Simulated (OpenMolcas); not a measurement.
# Cr³⁺: multiconfigurational calculation

Cr³⁺, among 5 point charges of −1.5 e at 1.84 Å, trigonal bipyramid (D3h), axial distortion 1.26, whose field is part of the energies. Computed at this level: state-averaged SS-CASPT2, IPEA shift 0.25, imaginary shift 0.1 hartree, closed shells 3s 3p correlated, active space 3 electrons in the shell 3d, basis ANO-RCC-VDZP, DKH2 scalar Hamiltonian, spin-orbit coupling by RASSI with atomic mean-field integrals (OpenMolcas).

## Input file
```
&GATEWAY
Coord
1

Cr 0.0 0.0 0.0
Basis=ANO-RCC-VDZP
Group=NoSym
NoMove
AngMom=0.0 0.0 0.0
AMFI
XField
5 Angstrom 0
1.840000 0.000000 0.000000 -1.500000
-0.920000 1.593487 0.000000 -1.500000
-0.920000 -1.593487 0.000000 -1.500000
0.000000 0.000000 2.318400 -1.500000
0.000000 0.000000 -2.318400 -1.500000
&SEWARD
&RASSCF
FileOrb=start.orb
Symmetry=1
Spin=4
nActEl=3 0 0
Inactive=9
Ras2=5
CIRoot=10 10 1
SDav=10
CIMx=300
Iter=120 100
PrWF=0.3
OrbListing=Nothing
MaxOrb=0
>>> COPY $Project.JobIph JOB001
&RASSCF
FileOrb=start.orb
Symmetry=1
Spin=2
nActEl=3 0 0
Inactive=9
Ras2=5
CIRoot=40 40 1
SDav=40
CIMx=300
Iter=120 100
PrWF=0.3
OrbListing=Nothing
MaxOrb=0
>>> COPY $Project.JobIph JOB002
&RASSI
NrOfJobIphs=2 10 40
1 2 3 4 5 6 7 8 9 10
1 2 3 4 5 6 7 8 9 10 11 12 13 14 15 16 17 18 19 20 21 22 23 24 25 26 27
28 29 30 31 32 33 34 35 36 37 38 39 40
IphNames
JOB001
JOB002
EJob
SpinOrbit
DIPRint=1.0
SOCoupling=1000.0
Subsets=2
Property=9
'ANGMOM' 1 'ANGMOM' 2 'ANGMOM' 3 'MLTPL  1' 1 'MLTPL  1' 2 'MLTPL  1' 3
'AMFI' 1 'AMFI' 2 'AMFI' 3
SOProperty=3
'ANGMOM' 1 'ANGMOM' 2 'ANGMOM' 3
>>> COPY JOB001 $Project.JobIph
&CASPT2
Multistate=10 1 2 3 4 5 6 7 8 9 10
NoMult
Frozen=5
IPEA=0.25
Imaginary=0.1
MaxIter=60
WThr=0.0 0.3 0.05
PrWF=0.5
NoMix
>>> COPY JOB002 $Project.JobIph
&CASPT2
Multistate=40 1 2 3 4 5 6 7 8 9 10 11 12 13 14 15 16 17 18 19 20 21 22
23 24 25 26 27 28 29 30 31 32 33 34 35 36 37 38 39 40
NoMult
Frozen=5
IPEA=0.25
Imaginary=0.1
MaxIter=60
WThr=0.0 0.3 0.05
PrWF=0.5
NoMix
```

The file start.orb holds starting orbitals from an earlier step. A driver script formed the levels outside the program, from RASSI's spin-orbit matrix and the CASPT2 energies (for multi-state variants, the effective Hamiltonian), averaged over the components of each term or state. The log and the time are those of the CASPT2 step.

Launched with:
```bash
OMP_NUM_THREADS=1 MOLCAS_MEM=1689 MOLCAS_PROJECT=a pymolcas a.inp > a.log  # once for each step of the input, in one work folder
```

## Log (extracts)
```
--- CASPT2 ---
Orbital specifications:
      -----------------------

      Symmetry species                           1
                                                 a
      Frozen orbitals                            5
      Inactive orbitals                          4
      Active orbitals                            5
      Secondary orbitals                        20
      Deleted orbitals                           0
      Number of basis functions                 34
Type of calculation                        SS-CASPT2
      Fock operator                              state-specific
      IPEA shift                                 0.25
      Real shift                                 0.00
      Imaginary shift                            0.10
      The input orbitals will be transformed to quasi-canonical
Reference energy:       -1053.7102789041
      E2 (Non-variational):      -0.2552500508
      Shift correction:          -0.0000797966
      E2 (Variational):          -0.2553298475
      Total energy:           -1053.9656087515
      Residual norm:              0.0000001429
      Reference weight:           0.95945
      Contributions to the CASPT2 correlation energy
      Active & Virtual Only:         -0.0159784825
      One Inactive Excited:          -0.1110993983
      Two Inactive Excited:          -0.1281721700
Reference energy:       -1053.7102788999
      E2 (Non-variational):      -0.2560618429
      Shift correction:          -0.0000816584
      E2 (Variational):          -0.2561435013
      Total energy:           -1053.9664224013
      Residual norm:              0.0000001842
      Reference weight:           0.95909
      Contributions to the CASPT2 correlation energy
      Active & Virtual Only:         -0.0162414383
      One Inactive Excited:          -0.1116239231
      Two Inactive Excited:          -0.1281964815
::    CASPT2 Root  1     Total energy:  -1053.96560875
::    CASPT2 Root  2     Total energy:  -1053.96642240
::    CASPT2 Root  3     Total energy:  -1053.95967568
::    CASPT2 Root  4     Total energy:  -1053.95968311
::    CASPT2 Root  5     Total energy:  -1053.95729570
::    CASPT2 Root  6     Total energy:  -1053.95729565
::    CASPT2 Root  7     Total energy:  -1053.95260063
::    CASPT2 Root  8     Total energy:  -1053.89921512
::    CASPT2 Root  9     Total energy:  -1053.88841715
::    CASPT2 Root 10     Total energy:  -1053.88841671
--- CASPT2 ---
Orbital specifications:
      -----------------------

      Symmetry species                           1
                                                 a
      Frozen orbitals                            5
      Inactive orbitals                          4
      Active orbitals                            5
      Secondary orbitals                        20
      Deleted orbitals                           0
      Number of basis functions                 34
Type of calculation                        SS-CASPT2
      Fock operator                              state-specific
      IPEA shift                                 0.25
      Real shift                                 0.00
      Imaginary shift                            0.10
      The input orbitals will be transformed to quasi-canonical
Reference energy:       -1053.6279786350
      E2 (Non-variational):      -0.2693451617
      Shift correction:          -0.0001330950
      E2 (Variational):          -0.2694782568
      Total energy:           -1053.8974568918
      Residual norm:              0.0000007706
      Reference weight:           0.95364
      Contributions to the CASPT2 correlation energy
      Active & Virtual Only:         -0.0214522978
      One Inactive Excited:          -0.1162427297
      Two Inactive Excited:          -0.1316501343
Reference energy:       -1053.6273546339
      E2 (Non-variational):      -0.2677555325
      Shift correction:          -0.0001062244
      E2 (Variational):          -0.2678617570
      Total energy:           -1053.8952163909
      Residual norm:              0.0000002971
      Reference weight:           0.95487
      Contributions to the CASPT2 correlation energy
      Active & Virtual Only:         -0.0208010152
      One Inactive Excited:          -0.1158745948
      Two Inactive Excited:          -0.1310799225
::    CASPT2 Root  1     Total energy:  -1053.89745689
::    CASPT2 Root  2     Total energy:  -1053.89521639
::    CASPT2 Root  3     Total energy:  -1053.89521576
::    CASPT2 Root  4     Total energy:  -1053.89279651
::    CASPT2 Root  5     Total energy:  -1053.89276948
::    CASPT2 Root  6     Total energy:  -1053.89214206
::    CASPT2 Root  7     Total energy:  -1053.89207006
::    CASPT2 Root  8     Total energy:  -1053.88682801
::    CASPT2 Root  9     Total energy:  -1053.88677399
::    CASPT2 Root 10     Total energy:  -1053.87243886
::    CASPT2 Root 11     Total energy:  -1053.87342291
::    CASPT2 Root 12     Total energy:  -1053.87342475
::    CASPT2 Root 13     Total energy:  -1053.87093234
::    CASPT2 Root 14     Total energy:  -1053.87071603
::    CASPT2 Root 15     Total energy:  -1053.86420774
::    CASPT2 Root 16     Total energy:  -1053.86420583
::    CASPT2 Root 17     Total energy:  -1053.85880797
::    CASPT2 Root 18     Total energy:  -1053.85877790
::    CASPT2 Root 19     Total energy:  -1053.86599628
::    CASPT2 Root 20     Total energy:  -1053.85214662
::    CASPT2 Root 21     Total energy:  -1053.85211419
::    CASPT2 Root 22     Total energy:  -1053.84716052
::    CASPT2 Root 23     Total energy:  -1053.84716399
::    CASPT2 Root 24     Total energy:  -1053.85363884
::    CASPT2 Root 25     Total energy:  -1053.85369478
::    CASPT2 Root 26     Total energy:  -1053.86166249
::    CASPT2 Root 27     Total energy:  -1053.86165013
::    CASPT2 Root 28     Total energy:  -1053.85738921
::    CASPT2 Root 29     Total energy:  -1053.80104699
::    CASPT2 Root 30     Total energy:  -1053.80118527
```

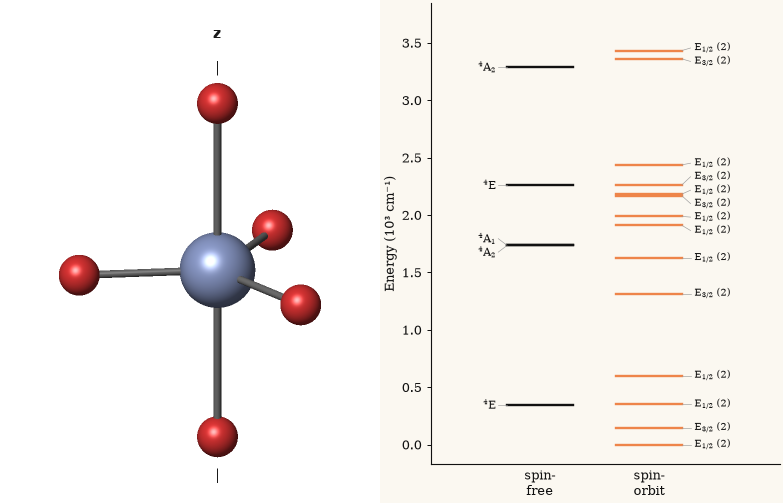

*Cr³⁺ (3d³) among 5 point charges of −1.5 e at 1.84 Å, arranged as: trigonal bipyramid (D3h), axial distortion 1.26, with its levels. Labels give the representation in O, Td, D4 or D3 as the site allows (double group for half-integer spin) where it could be assigned and, in brackets, the degeneracy; spin-free states, where drawn, share the zero of the spin-orbit levels.*

The ground level is E₁/₂, a Kramers doublet, 100 % from states of spin multiplicity 4. Its principal g values are 0.02, 0.02 and 1.99, easy-axis. The next level lies at 147 cm⁻¹ (E₃/₂). The lowest spin-free state is ⁴E, from the free-ion F term; of the same spin there follow at 1,390 cm⁻¹ (⁴A₂), 1,390 cm⁻¹ (⁴A₁) and 1,910 cm⁻¹ (⁴E) above it.

## Key numbers

- outcome: converged
- energy of the lowest spin-free term: −1053.96602 hartree
- energy of the lowest spin-orbit level: −1053.96759 hartree
- CASPT2 correlation energy: −0.2557 hartree
- largest spread among components of a term: 178.6 cm⁻¹
- lowest reference weight: 0.948
- hardware: 1 thread of Intel Xeon (Granite Rapids), 64 GiB of memory available, shared host
- wall time: 2.9 s

## Notes

The components of ⁴E, which symmetry makes degenerate, are split by 179 cm⁻¹ in CASPT2. This is an artefact; the levels of such states rest on averages and are uncertain by about as much. Caveats: point charges lack covalency, field too small at true ligand charges.
